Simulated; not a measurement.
**RbBH4: single-point calculation**

The run: single-point calculation of RbBH4 (6 atoms in the cell). Method and program: DFT PBE, scalar-relativistic, plane waves, PAW, no spin polarisation.

The structure derives from a Materials Project entry. It belongs to a series of runs on one base structure; here: as before, with the keys of group spin set back to the reference's. Figures and captions count atoms from 1; the log counts them from 0 in places.

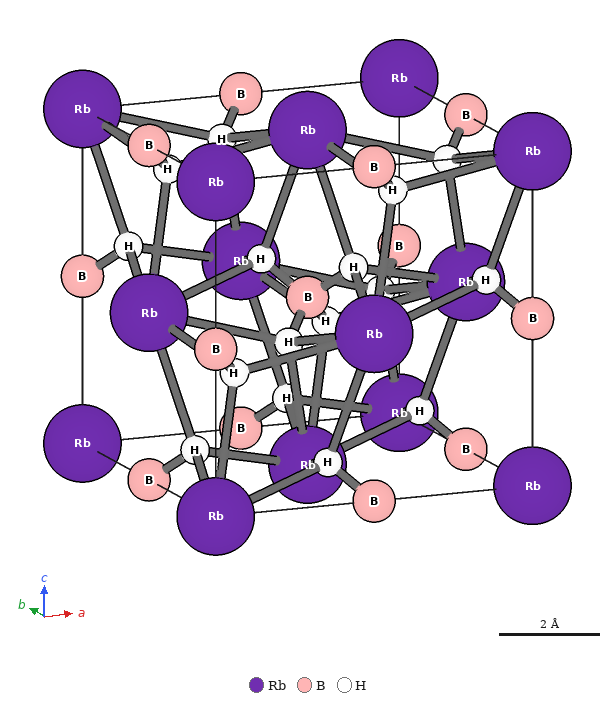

*The input geometry (ball-and-stick view of the cell 4 times as large as that of the calculation, set on its symmetry axes, seen slightly off an axis).*

**Results in brief**

- outcome: converged
- space group (tolerance 0.01 Å): F-43m (216)
- electrons treated: 16
- free energy: −3489.1188 eV
- Fermi energy: 2.143 eV
- pressure: 0.99 GPa
- largest force (length of the vector): 0.080 eV/Å
- hardware: 1 thread of an x86-64 CPU, shared host
- wall time: 2.5 s
- peak memory: 0.3 GiB

**Input file**
```yaml
crystal:
  lattice:
    - [0.0, 3.45324022, 3.45324022]
    - [3.45324022, 0.0, 3.45324022]
    - [3.45324022, 3.45324022, 0.0]
  atoms:
    - { symbol: Rb, position: [0.0, 0.0, 0.0] }
    - { symbol: B, position: [0.5, 0.5, 0.5] }
    - { symbol: H, position: [0.6024152, 0.6024152, 0.6024152] }
    - { symbol: H, position: [0.1927544, 0.6024152, 0.6024152] }
    - { symbol: H, position: [0.6024152, 0.6024152, 0.1927544] }
    - { symbol: H, position: [0.6024152, 0.1927544, 0.6024152] }
basis:
  ecutwfc: 420
kpoints:
  mp_grid: { kspacing: 0.51 }
hamiltonian:
  xc: pbe
scf:
  occupations: { method: gaussian, width: 0.1 }
  mixing: { algorithm: msr1, ndim: 20, preconditioner: kerker_dos }
  initial_density: { chi_scale: 0, normalization: atom }
  eigensolver: { mixed_precision: false }
  max_iter: 100
output:
  forces: true
  stress: true
  eigenvalues: false
```

Command:
```bash
dft run input.yaml --threads 1 --pin off --max-ram 1331MiB --backend cpu --events-out ev --progress --plain --runs-dir out
```

**What the program printed**
```
settings of this run that can trade accuracy for cost: output.eigenvalues: false. Do not mix this run's numbers with those of runs without the same settings; the input reference describes each key
Engine: dft, x86_64-unknown-linux-gnu
Pseudopotentials: kind: paw
Pseudopotential: Rb, paw, valence charge 9, recommended cutoff 420 eV (normal), Rb.paw
Pseudopotential: B, paw, valence charge 3, recommended cutoff 420 eV (normal), B.paw
Pseudopotential: H, paw, valence charge 1, recommended cutoff 420 eV (normal), H.paw
Functional definition: PBE
  parameter kappa = 0.804
  parameter beta = 0.06672455060314922
  exchange = pbe_x(kappa = kappa, mu = beta*pi^2/3)
  correlation = pbe_c(beta = beta)
Crystal: 6 atoms, lattice volume = 82.359 Å³
Basis set: ecut = 420 eV, 1639 PW (Γ), exchange–correlation on 72×72×72 points (8 copies of the dense FFT grid, shifted against one another)
Bands: 14, of which v1, the nominal top of the filled ones, is band 8 counted from 1 (7 counted from 0)
Symmetry: 24 space group operations
Space group: F-43m (ITA 216), of the structure as read, at distance tolerance 4.4e-5 Å
k-points: 8 of 64 (time reversal used)
Non-local potential: Rb, projectors of the file, l = 0: 3, l = 1: 2, l = 2: 2
Non-local potential: B, projectors of the file, l = 0: 2, l = 1: 2, l = 2: 1
Non-local potential: H, projectors of the file, l = 0: 2, l = 1: 1
PAW form: soft (Blöchl's): semilocal exchange-correlation on the pseudo side does not see the compensation charge
PAW one-centre angular grid: Rb, 110 points (default); XC on 64 Gauss nodes
PAW one-centre angular grid: B, 110 points (default); XC on 64 Gauss nodes
PAW one-centre angular grid: H, 110 points (default); XC on 64 Gauss nodes
Initial density: superposition of atomic densities (neutral atoms: chi_scale 0, normalization atom)
Initial wavefunctions: pseudopotential atomic-orbital guess
Functional: x = pbe(κ = 0.804, μ = 0.2195149727645171), c = pbe(β = 0.06672455060314922)
SCF iter   1: F=—  HF=-3492.782514 eV  |F-HF|=—  |Δ(HF+E_count)|=         —  Δρ=8.47e-2  dr2=9.49e0  ethr=3.10e-3  ⟨swp⟩=5.9  Hψ=711  notcnv=0
SCF iter   2: F=—  HF=-3489.348571 eV  |F-HF|=—  |Δ(HF+E_count)|=    3.43e0  Δρ=3.33e-2  dr2=7.31e-1  ethr=3.10e-3  ⟨swp⟩=4.9  Hψ=339  notcnv=0  defer=14
SCF iter   3: F=—  HF=-3489.135539 eV  |F-HF|=—  |Δ(HF+E_count)|=   2.13e-1  Δρ=9.88e-3  dr2=7.36e-2  ethr=3.10e-3  ⟨swp⟩=2.2  Hψ=229  notcnv=0  defer=8
automatic band count: iteration 3 solves 13 bands in place of 14: the levels show a gap, and the empty bands left out lie too high to hold charge; the band table lists the bands solved (type scf.n_extra_bands for more)
SCF iter   4: F=—  HF=-3489.118296 eV  |F-HF|=—  |Δ(HF+E_count)|=   1.72e-2  Δρ=1.17e-3  dr2=5.62e-4  ethr=4.60e-4  ⟨swp⟩=2.6  Hψ=221  notcnv=0
automatic band count: iteration 4 solves 12 bands in place of 13: the levels show a gap, and the empty bands left out lie too high to hold charge; the band table lists the bands solved (type scf.n_extra_bands for more)
SCF iter   5: F=—  HF=-3489.118798 eV  |F-HF|=—  |Δ(HF+E_count)|=   5.02e-4  Δρ=2.35e-4  dr2=3.61e-5  ethr=3.51e-6  ⟨swp⟩=2.2  Hψ=139  notcnv=0
SCF iter   6: F=—  HF=-3489.118833 eV  |F-HF|=—  |Δ(HF+E_count)|=   3.51e-5  Δρ=2.84e-5  dr2=5.89e-7  ethr=2.25e-7  ⟨swp⟩=2.0  Hψ=128  notcnv=0
SCF iter   7: F=-3489.118833 eV  HF=-3489.118833 eV  |F-HF|=1.04e-8  |Δ(HF+E_count)|=   1.10e-7  Δρ=6.52e-6  dr2=2.84e-8  ethr=6.25e-10  ⟨swp⟩=5.1  Hψ=385  notcnv=0
SCF 1 converged in 7 iterations: F = -3489.118833 eV  dr2 = 2.84e-8
  greatest PAW one-centre occupation: 0.973 electrons in one spin orbital (limit 2), on the Rb atom at site 0 (counted from 0), in its partial waves of l = 0
```

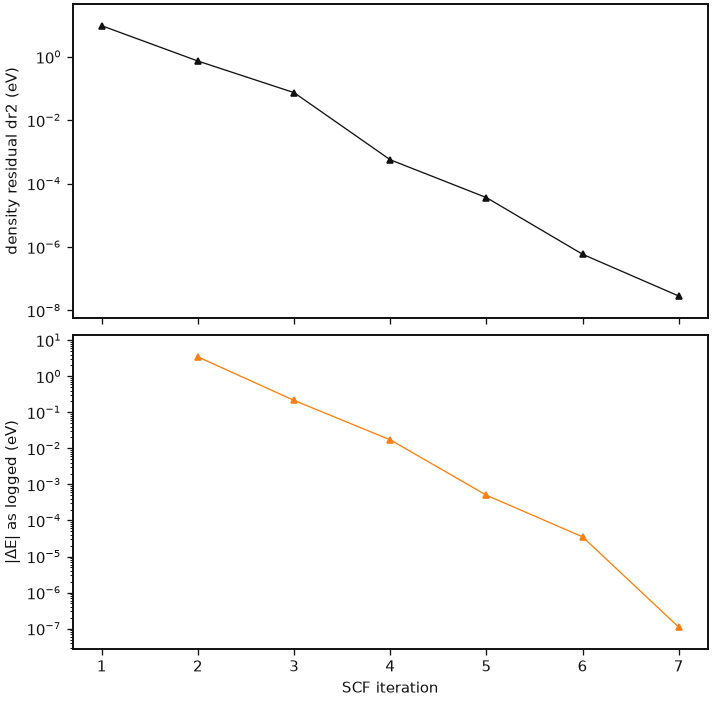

*Convergence of the self-consistent field: density residual dr2 and size of the energy change against the SCF iteration.*

The residual falls at every step.

```
SCF converged after 7 iterations
Free energy (F): -3489.118833 eV
Harris-Foulkes:  -3489.118833 eV  (|F-HF|=1.04e-8)
Internal energy: -3489.118833 eV  (E = F + TS)
E sigma→0 (E₀):  -3489.118833 eV
Fermi energy:    2.142806 eV
--- Per-component energies (eV) ---
  E_band       = -120.932248
  E_kinetic    = 298.906948
  E_local      = -716.156512  (includes V_loc(G=0)·N_el)
  E_nonlocal   = 191.026500
  E_hartree    = 185.469984
  E_xc         = -200.117652
  E_vxc        = -223.151322  (∫ρ·V_xc dr)
  E_paw        = -2698.907091  (= ΣΔE_a)
  E_vpaw       = -42.490638  (= ΣTr[D̂ρ^β])
  E_aug_tail   = -0.005183  (compensation charges beyond the density's cutoff)
  E_ewald      = -549.335828
  E_smearing   = -0.000000  (= −TS)
  E_closure    = 0.000000  (closes the sum)
  Σ components = -3489.118833   (vs F -3489.118833, Δ=0.00e0)
--- Forces (eV/Å), atoms counted from 1 ---
  atom   1  Rb     0.00000000    -0.00000000     0.00000000
  atom   2  B      0.00000000    -0.00000000     0.00000000
  atom   3  H      0.04634538     0.04634538     0.04634538
  atom   4  H      0.04634538    -0.04634538    -0.04634538
  atom   5  H     -0.04634538    -0.04634538     0.04634538
  atom   6  H     -0.04634538     0.04634538    -0.04634538
  max |Σ_I F_I| component: 2.08e-16 eV/Å
--- Stress (GPa, compression-positive) ---
        0.987007       0.000000      -0.000000
        0.000000       0.987007       0.000000
       -0.000000       0.000000       0.987007
  P = ⅓ Tr σ = 0.9870 GPa (9.870 kbar)
settings of this run that can trade accuracy for cost: output.eigenvalues: false. Do not mix this run's numbers with those of runs without the same settings; the input reference describes each key
```

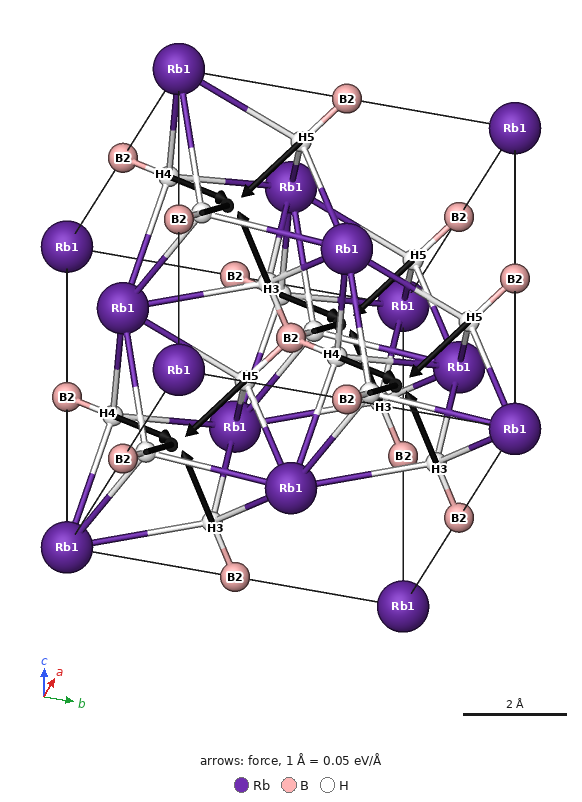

*Forces on the atoms as black arrows (ball-and-stick view of the cell 4 times as large as that of the calculation, set on its symmetry axes, seen at an oblique angle; atoms are numbered from 1 in the order of the input).*

The largest act on all 4 H atoms (0.08 eV/Å). The geometry is not a stationary point of this energy.
